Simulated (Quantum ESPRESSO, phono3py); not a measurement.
# MgO (Fm-3m): thermal conductivity from displaced supercells, part 5 of 10

Wanted: κ(T) of MgO with its sensitivity to mesh, solver and scattering.

Measurements to reproduce:
- thermal conductivity 60 W/m/K near room temperature (given in “Combining the AFLOW GIBBS and Elastic Libraries to efficiently and robustly screen thermo-mechanical properties of solids”, 2017, arXiv:1611.05714)
- thermal conductivity 60 W/m/K near room temperature (given in “Predicting the lattice thermal conductivity of solids by solving the Boltzmann transport equation: AFLOW - AAPL an automated, accurate and efficient framework”, 2017, arXiv:1611.05481)

Quantum ESPRESSO 7.5 and phono3py 4.10.0; DFT LDA, scalar-relativistic, plane waves, GBRV ultrasoft pseudopotentials (the session's first sound run).

So far, mean eps_inf: step 5 (Born charges and dielectric tensor) 3.19.

The database entry behind the starting cell differs from later determinations by our own check (about 0.1 % long), so it need not match the best structure at ambient conditions.

## (6) Forces on a displaced cell, displacement 0.02 Å, order of constants 2

System of this step: MgO. The cell holds 54 atoms: 27 Mg and 27 O. Its edges and angles: a = 8.829 Å, b = 8.829 Å, c = 8.829 Å, α = 60.0°, β = 60.0°, γ = 60.0°. It derives from MgO, repeated 3×3×3.

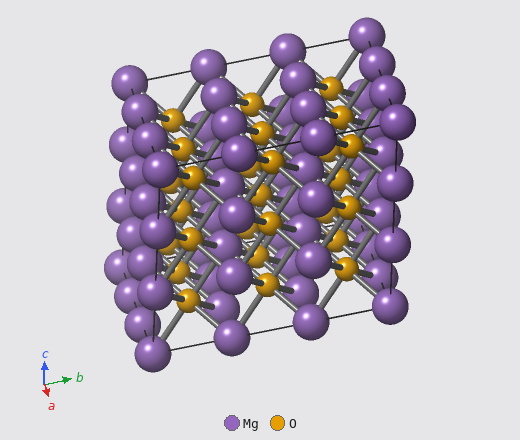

The cell of this step (magnesium purple, oxygen orange). Bonds to atoms that aren't drawn are left out. Some periodic images of atoms are drawn too.

disp-00001.in reads:

```
&CONTROL
  calculation = 'scf'
  prefix      = 'x'
  outdir      = './tmp'
  pseudo_dir  = './pseudo'
  tprnfor     = .true.
  disk_io     = 'none'
/
&SYSTEM
  ibrav       = 0
  nat         = 54
  ntyp        = 2
  ecutwfc     = 45.0
  ecutrho     = 270.0
  occupations = 'fixed'
  nbnd        = 218
/
&ELECTRONS
  conv_thr         = 1.0d-11
  mixing_beta      = 0.7
  electron_maxstep = 100
/
ATOMIC_SPECIES
 Mg     24.3050  Mg.upf
 O      15.9990  O.upf
CELL_PARAMETERS angstrom
     0.000000000    6.243000000    6.243000000
     6.243000000    0.000000000    6.243000000
     6.243000000    6.243000000    0.000000000
ATOMIC_POSITIONS crystal
 Mg     0.002265279   0.000000000   0.000000000
 Mg     0.333333333   0.000000000   0.000000000
 Mg     0.666666667   0.000000000   0.000000000
 Mg     0.000000000   0.333333333   0.000000000
 Mg     0.333333333   0.333333333   0.000000000
 Mg     0.666666667   0.333333333   0.000000000
 Mg     0.000000000   0.666666667   0.000000000
 Mg     0.333333333   0.666666667   0.000000000
 Mg     0.666666667   0.666666667   0.000000000
 Mg     0.000000000   0.000000000   0.333333333
 Mg     0.333333333   0.000000000   0.333333333
 Mg     0.666666667   0.000000000   0.333333333
 Mg     0.000000000   0.333333333   0.333333333
 Mg     0.333333333   0.333333333   0.333333333
 Mg     0.666666667   0.333333333   0.333333333
 Mg     0.000000000   0.666666667   0.333333333
 Mg     0.333333333   0.666666667   0.333333333
 Mg     0.666666667   0.666666667   0.333333333
 Mg     0.000000000   0.000000000   0.666666667
 Mg     0.333333333   0.000000000   0.666666667
 Mg     0.666666667   0.000000000   0.666666667
 Mg     0.000000000   0.333333333   0.666666667
 Mg     0.333333333   0.333333333   0.666666667
 Mg     0.666666667   0.333333333   0.666666667
 Mg     0.000000000   0.666666667   0.666666667
 Mg     0.333333333   0.666666667   0.666666667
 Mg     0.666666667   0.666666667   0.666666667
 O      0.166666667   0.166666667   0.166666667
 O      0.500000000   0.166666667   0.166666667
 O      0.833333333   0.166666667   0.166666667
 O      0.166666667   0.500000000   0.166666667
 O      0.500000000   0.500000000   0.166666667
 O      0.833333333   0.500000000   0.166666667
 O      0.166666667   0.833333333   0.166666667
 O      0.500000000   0.833333333   0.166666667
 O      0.833333333   0.833333333   0.166666667
 O      0.166666667   0.166666667   0.500000000
 O      0.500000000   0.166666667   0.500000000
 O      0.833333333   0.166666667   0.500000000
 O      0.166666667   0.500000000   0.500000000
 O      0.500000000   0.500000000   0.500000000
 O      0.833333333   0.500000000   0.500000000
 O      0.166666667   0.833333333   0.500000000
 O      0.500000000   0.833333333   0.500000000
 O      0.833333333   0.833333333   0.500000000
 O      0.166666667   0.166666667   0.833333333
 O      0.500000000   0.166666667   0.833333333
 O      0.833333333   0.166666667   0.833333333
 O      0.166666667   0.500000000   0.833333333
 O      0.500000000   0.500000000   0.833333333
 O      0.833333333   0.500000000   0.833333333
 O      0.166666667   0.833333333   0.833333333
 O      0.500000000   0.833333333   0.833333333
 O      0.833333333   0.833333333   0.833333333
K_POINTS automatic
 3 3 3 0 0 0
```

Launch:

```console
$ OMP_NUM_THREADS=1 mpirun -n 4 pw.x -nk 4 -in disp-00001.in > disp-00001.out
```

Log:

```text
[banner, memory and clock lines left out]
Program PWSCF v.7.5

     Message from routine setup:
     using ibrav=0 with symmetry is DISCOURAGED, use correct ibrav instead

     G-vector sticks info

     bravais-lattice index     =            0
     lattice parameter (alat)  =      16.6843  a.u.
     unit-cell volume          =    3284.0261 (a.u.)^3
     number of atoms/cell      =           54
     number of atomic types    =            2
     number of electrons       =       432.00
     number of Kohn-Sham states=          218
     kinetic-energy cutoff     =      45.0000  Ry
     charge density cutoff     =     270.0000  Ry
     scf convergence threshold =      1.0E-11
     mixing beta               =       0.7000
     number of iterations used =            8  plain     mixing
     Exchange-correlation= SLA  PZ   NOGX NOGC
                           (   1   1   0   0   0   0   0)

     celldm(1)=  16.684270  celldm(2)=   0.000000  celldm(3)=   0.000000
     celldm(4)=   0.000000  celldm(5)=   0.000000  celldm(6)=   0.000000

     crystal axes: (cart. coord. in units of alat)
               a(1) = (   0.000000   0.707107   0.707107 )
               a(2) = (   0.707107   0.000000   0.707107 )
               a(3) = (   0.707107   0.707107   0.000000 )

     reciprocal axes: (cart. coord. in units 2 pi/alat)
               b(1) = ( -0.707107  0.707107  0.707107 )
               b(2) = (  0.707107 -0.707107  0.707107 )
               b(3) = (  0.707107  0.707107 -0.707107 )

     PseudoPot. # 1 for Mg read from file:
     ./pseudo/Mg.upf
     Pseudo is Ultrasoft, Zval = 10.0
     Using radial grid of  821 points,  7 beta functions with:
                l(1) =   0
                l(2) =   0
                l(3) =   0
                l(4) =   1
                l(5) =   1
                l(6) =   2
                l(7) =   2
     Q(r) pseudized with  8 coefficients,  rinner =    1.200   1.200   1.200
                                                       1.200   1.200

     PseudoPot. # 2 for O  read from file:
     ./pseudo/O.upf
     Pseudo is Ultrasoft + core correction, Zval =  6.0
     Using radial grid of  737 points,  5 beta functions with:
                l(1) =   0
                l(2) =   0
                l(3) =   1
                l(4) =   1
                l(5) =   2
     Q(r) pseudized with  8 coefficients,  rinner =    0.900   0.900   0.900
                                                       0.900   0.900

     atomic species   valence    mass     pseudopotential
     Mg               10.00    24.30500     Mg( 1.00)
     O                 6.00    15.99900     O ( 1.00)

      4 Sym. Ops. (no inversion) found

   Cartesian axes

     site n.     atom                  positions (alat units)
         1        Mg     tau(   1) = (   0.0000000   0.0016018   0.0016018  )
         2        Mg     tau(   2) = (   0.0000000   0.2357023   0.2357023  )
         3        Mg     tau(   3) = (   0.0000000   0.4714045   0.4714045  )
         4        Mg     tau(   4) = (   0.2357023   0.0000000   0.2357023  )
         5        Mg     tau(   5) = (   0.2357023   0.2357023   0.4714045  )
         6        Mg     tau(   6) = (   0.2357023   0.4714045   0.7071068  )
         7        Mg     tau(   7) = (   0.4714045   0.0000000   0.4714045  )
         8        Mg     tau(   8) = (   0.4714045   0.2357023   0.7071068  )
         9        Mg     tau(   9) = (   0.4714045   0.4714045   0.9428090  )
        10        Mg     tau(  10) = (   0.2357023   0.2357023   0.0000000  )
        11        Mg     tau(  11) = (   0.2357023   0.4714045   0.2357023  )
        12        Mg     tau(  12) = (   0.2357023   0.7071068   0.4714045  )
        13        Mg     tau(  13) = (   0.4714045   0.2357023   0.2357023  )
        14        Mg     tau(  14) = (   0.4714045   0.4714045   0.4714045  )
        15        Mg     tau(  15) = (   0.4714045   0.7071068   0.7071068  )
        16        Mg     tau(  16) = (   0.7071068   0.2357023   0.4714045  )
[...]
20        Mg     tau(  20) = (   0.4714045   0.7071068   0.2357023  )
        21        Mg     tau(  21) = (   0.4714045   0.9428090   0.4714045  )
        22        Mg     tau(  22) = (   0.7071068   0.4714045   0.2357023  )
        23        Mg     tau(  23) = (   0.7071068   0.7071068   0.4714045  )
        24        Mg     tau(  24) = (   0.7071068   0.9428090   0.7071068  )
        25        Mg     tau(  25) = (   0.9428090   0.4714045   0.4714045  )
        26        Mg     tau(  26) = (   0.9428090   0.7071068   0.7071068  )
        27        Mg     tau(  27) = (   0.9428090   0.9428090   0.9428090  )
        28        O      tau(  28) = (   0.2357023   0.2357023   0.2357023  )
        29        O      tau(  29) = (   0.2357023   0.4714045   0.4714045  )
        30        O      tau(  30) = (   0.2357023   0.7071068   0.7071068  )
        31        O      tau(  31) = (   0.4714045   0.2357023   0.4714045  )
        32        O      tau(  32) = (   0.4714045   0.4714045   0.7071068  )
        33        O      tau(  33) = (   0.4714045   0.7071068   0.9428090  )
        34        O      tau(  34) = (   0.7071068   0.2357023   0.7071068  )
        35        O      tau(  35) = (   0.7071068   0.4714045   0.9428090  )
        36        O      tau(  36) = (   0.7071068   0.7071068   1.1785113  )
        37        O      tau(  37) = (   0.4714045   0.4714045   0.2357023  )
        38        O      tau(  38) = (   0.4714045   0.7071068   0.4714045  )
        39        O      tau(  39) = (   0.4714045   0.9428090   0.7071068  )
        40        O      tau(  40) = (   0.7071068   0.4714045   0.4714045  )
        41        O      tau(  41) = (   0.7071068   0.7071068   0.7071068  )
        42        O      tau(  42) = (   0.7071068   0.9428090   0.9428090  )
        43        O      tau(  43) = (   0.9428090   0.4714045   0.7071068  )
[...]
47        O      tau(  47) = (   0.7071068   0.9428090   0.4714045  )
        48        O      tau(  48) = (   0.7071068   1.1785113   0.7071068  )
        49        O      tau(  49) = (   0.9428090   0.7071068   0.4714045  )
        50        O      tau(  50) = (   0.9428090   0.9428090   0.7071068  )
        51        O      tau(  51) = (   0.9428090   1.1785113   0.9428090  )
        52        O      tau(  52) = (   1.1785113   0.7071068   0.7071068  )
        53        O      tau(  53) = (   1.1785113   0.9428090   0.9428090  )
        54        O      tau(  54) = (   1.1785113   1.1785113   1.1785113  )

     number of k points=     8
                       cart. coord. in units 2pi/alat
[...]
estimated scf accuracy    <       0.05114319 Ry

     iteration #  4     ecut=    45.00 Ry     beta= 0.70
     Davidson diagonalization with overlap
     ethr =  1.18E-05,  avg # of iterations =  3.0

     total energy              =   -4255.84652617 Ry
     estimated scf accuracy    <       0.02796878 Ry

     iteration #  5     ecut=    45.00 Ry     beta= 0.70
     Davidson diagonalization with overlap
     ethr =  6.47E-06,  avg # of iterations =  2.0

     total energy              =   -4255.85401554 Ry
     estimated scf accuracy    <       0.00134914 Ry

     iteration #  6     ecut=    45.00 Ry     beta= 0.70
     Davidson diagonalization with overlap
     ethr =  3.12E-07,  avg # of iterations =  2.0

     total energy              =   -4255.85396332 Ry
     estimated scf accuracy    <       0.00026762 Ry

     iteration #  7     ecut=    45.00 Ry     beta= 0.70
     Davidson diagonalization with overlap
     ethr =  6.19E-08,  avg # of iterations =  2.0

     total energy              =   -4255.85405479 Ry
     estimated scf accuracy    <       0.00004764 Ry

     iteration #  8     ecut=    45.00 Ry     beta= 0.70
     Davidson diagonalization with overlap
     ethr =  1.10E-08,  avg # of iterations =  2.0

     total energy              =   -4255.85405311 Ry
     estimated scf accuracy    <       0.00001003 Ry

     iteration #  9     ecut=    45.00 Ry     beta= 0.70
     Davidson diagonalization with overlap
     ethr =  2.32E-09,  avg # of iterations =  2.0

     total energy              =   -4255.85405456 Ry
     estimated scf accuracy    <       0.00000024 Ry

     iteration # 10     ecut=    45.00 Ry     beta= 0.70
     Davidson diagonalization with overlap
     ethr =  5.59E-11,  avg # of iterations =  3.0

     total energy              =   -4255.85405468 Ry
     estimated scf accuracy    <       0.00000007 Ry

     iteration # 11     ecut=    45.00 Ry     beta= 0.70
     Davidson diagonalization with overlap
     ethr =  1.53E-11,  avg # of iterations =  1.0

     total energy              =   -4255.85405466 Ry
     estimated scf accuracy    <       0.00000004 Ry

     iteration # 12     ecut=    45.00 Ry     beta= 0.70
     Davidson diagonalization with overlap
     ethr =  1.02E-11,  avg # of iterations =  2.0

     total energy              =   -4255.85405467 Ry
     estimated scf accuracy    <          6.5E-11 Ry

     iteration # 13     ecut=    45.00 Ry     beta= 0.70
     Davidson diagonalization with overlap
     ethr =  1.00E-13,  avg # of iterations =  2.0

     total energy              =   -4255.85405467 Ry
     estimated scf accuracy    <          1.5E-10 Ry

     iteration # 14     ecut=    45.00 Ry     beta= 0.70
     Davidson diagonalization with overlap
     ethr =  1.00E-13,  avg # of iterations =  2.0

     End of self-consistent calculation

          k = 0.0000 0.0000 0.0000 ( 16625 PWs)   bands (ev):

   -63.4513 -63.4454 -63.4431 -63.4420 -63.4414 -63.4412 -63.4390 -63.4372
   -63.4367 -63.4357 -63.4355 -63.4338 -63.4332 -63.4330 -63.4328 -63.4328
   -63.4327 -63.4327 -63.4315 -63.4310 -63.4273 -63.4265 -63.4262 -63.4255
   -63.4245 -63.4240 -63.4177 -30.9395 -30.9386 -30.9382 -30.9360 -30.9349
   -30.9342 -30.9324 -30.9317 -30.9291 -30.9282 -30.9275 -30.9266 -30.9260
   -30.9256 -30.9248 -30.9246 -30.9245 -30.9238 -30.9235 -30.9235 -30.9234
   -30.9221 -30.9217 -30.9214 -30.9192 -30.9191 -30.9187 -30.9185 -30.9176
   -30.9170 -30.9167 -30.9166 -30.9159 -30.9151 -30.9149 -30.9123 -30.9122
   -30.9114 -30.8859 -30.8846 -30.8843 -30.8837 -30.8835 -30.8823 -30.8818
   -30.8814 -30.8809 -30.8808 -30.8806 -30.8804 -30.8780 -30.8775 -30.8764
   -30.8759 -30.8755 -30.8751 -30.8751 -30.8739 -30.8735 -30.8726 -30.8717
   -30.8716 -30.8660 -30.8659 -30.8654 -30.8651 -30.8631 -30.8628 -30.8616
   -30.8615 -30.8613 -30.8609 -30.8606 -30.8604 -30.8589 -30.8586 -30.8584
   -30.8583 -30.8528 -30.8518 -30.8510  -9.2598  -8.2137  -8.2029  -8.2017
    -8.2003  -8.2002  -8.2002  -8.1976  -8.1882  -7.9789  -7.9783  -7.9733
    -7.9733  -7.9679  -7.9675  -7.5581  -7.5502  -7.5414  -7.5400  -7.5394
[...]
12.9385  15.7358

          k = 0.2357 0.2357-0.2357 ( 16730 PWs)   bands (ev):

[...]
13.6779  14.9660

          k = 0.4714 0.0000-0.0000 ( 16745 PWs)   bands (ev):

[...]
13.9194  15.7766

          k =-0.0000-0.4714 0.4714 ( 16768 PWs)   bands (ev):

[...]
14.5907  15.0410

          k = 0.2357 0.2357 0.2357 ( 16730 PWs)   bands (ev):

[...]
13.6779  14.9660

          k = 0.0000 0.4714-0.0000 ( 16745 PWs)   bands (ev):

[...]
13.9194  15.7765

          k =-0.4714 0.0000-0.4714 ( 16768 PWs)   bands (ev):

[...]
14.5907  15.0395

          k = 0.0000 0.4714 0.4714 ( 16768 PWs)   bands (ev):

[...]
4.2283   4.2286   4.4318   4.4681   4.4681   5.0897   5.0898   5.0926
     5.0926   5.6955   5.6955   5.6956   5.6956   5.8913   5.8916   6.0522
     6.0526   6.0965   6.1015   6.1016   6.1021   6.1024   6.1820   6.1923
     6.1925   6.2634   6.2828   6.2828   6.3541   6.3545   6.3856   6.3856
     6.3871   6.3872   6.5279   6.6001   6.6005   6.6006   6.6006   6.7227
     6.7229   6.8919   6.8928   6.9137   6.9138   6.9521   6.9522   6.9524
     6.9528   7.1275   7.1296   7.1296   7.1300   7.1329   7.1348   7.3225
     7.3667   7.3668   7.4623   7.4776   7.4785   7.4917   7.4923   7.7422
    14.5907  15.0410

     highest occupied, lowest unoccupied level (ev):     7.9023   12.9385

!    total energy              =   -4255.85405467 Ry
     estimated scf accuracy    <          6.5E-12 Ry

     The total energy is the sum of the following terms:
     one-electron contribution =   -2300.47441410 Ry
     hartree contribution      =    1280.03331246 Ry
     xc contribution           =    -645.94268023 Ry
     ewald contribution        =   -2589.47027279 Ry

     convergence has been achieved in  14 iterations

     Forces acting on atoms (cartesian axes, Ry/au):

     atom    1 type  1   force =     0.00000000   -0.00676108   -0.00676108
     atom    2 type  1   force =     0.00000000    0.00132777    0.00132777
     atom    3 type  1   force =    -0.00000000    0.00128767    0.00128767
     atom    4 type  1   force =     0.00098506   -0.00025783    0.00032553
     atom    5 type  1   force =     0.00000050    0.00018417    0.00018639
     atom    6 type  1   force =    -0.00097792    0.00032614   -0.00024901
     atom    7 type  1   force =     0.00097792   -0.00024901    0.00032614
     atom    8 type  1   force =    -0.00098506    0.00032553   -0.00025783
     atom    9 type  1   force =    -0.00000050    0.00018639    0.00018417
     atom   10 type  1   force =     0.00098506    0.00032553   -0.00025783
     atom   11 type  1   force =     0.00000050    0.00018639    0.00018417
     atom   12 type  1   force =    -0.00097792   -0.00024901    0.00032614
     atom   13 type  1   force =     0.00023453   -0.00004820   -0.00004820
     atom   14 type  1   force =    -0.00023232   -0.00004809   -0.00004809
     atom   15 type  1   force =    -0.00000124    0.00010630    0.00010630
     atom   16 type  1   force =     0.00000000   -0.00065984   -0.00065141
[...]
atom   47 type  2   force =     0.00000000   -0.00033188   -0.00033406
     atom   48 type  2   force =     0.00000000    0.00080929    0.00072203
     atom   49 type  2   force =    -0.00019379    0.00000102   -0.00013994
     atom   50 type  2   force =     0.00019366   -0.00013851    0.00000081
     atom   51 type  2   force =     0.00000040    0.00014504    0.00014669
     atom   52 type  2   force =     0.00000913    0.00072492    0.00072492
     atom   53 type  2   force =     0.00034361   -0.00019592   -0.00019592
     atom   54 type  2   force =    -0.00033852   -0.00019444   -0.00019444

     Total force =     0.010946     Total SCF correction =     0.000003
     Message from routine punch:
     Nothing written, as per user request (disk_io='none')
```

The job ended after 17 min (4 MPI ranks of Arm Neoverse N1, shared host).

This step gave:

```
gap on the k-mesh : 5.036 eV
```

At this level the gap is 5.04 eV on the k-mesh of the self-consistent run, which can miss the band edges.

(Part 5 of 10 ends here.)

[Logs are printed without paths, hosts, clocks, repeated set-up lines and the standing remarks that a program may print on its own settings, such as how far it seeks lower states.]

[Hosts, paths, dates, database ids (printed as entryN), source tags and the programs' standing remarks are cut or masked in the printed files.]

[A step with changed settings may run another functional than the one named; its input shows which.]

[Of the runs on displaced cells, only some may be shown.]
